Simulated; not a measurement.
# Structure of NaI

NaI (space group I4₁/amd, No. 141), a = 4.301 Å and c = 14.455 Å. The picture shows the structure after relaxing cell and atoms with LDA.

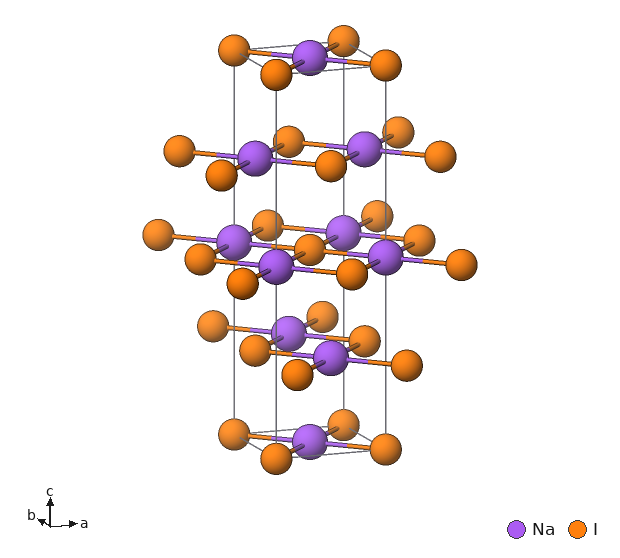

The frame is the conventional cell. Atoms beyond the cell are drawn where they complete the neighbours of those inside.

**How many I atoms surround each Na, and how are they arranged?** Four I, in a flat square, 3.04 Å away.

**And seen from I: to which atoms is it bound?** To four Na.

**Which formula do these two numbers give?** Each Na has 4 bonds to I and each I has 4 to Na, so there is 4/4 = 1 I for each Na: NaI.

NaI normally takes another structure (Fm3̄m).

The run (cell relaxation, LDA, NaI, 4 atoms, k-mesh 10×10×10, cutoff 420 eV) took 12 s on 4 threads of Arm Neoverse V2, shared host.
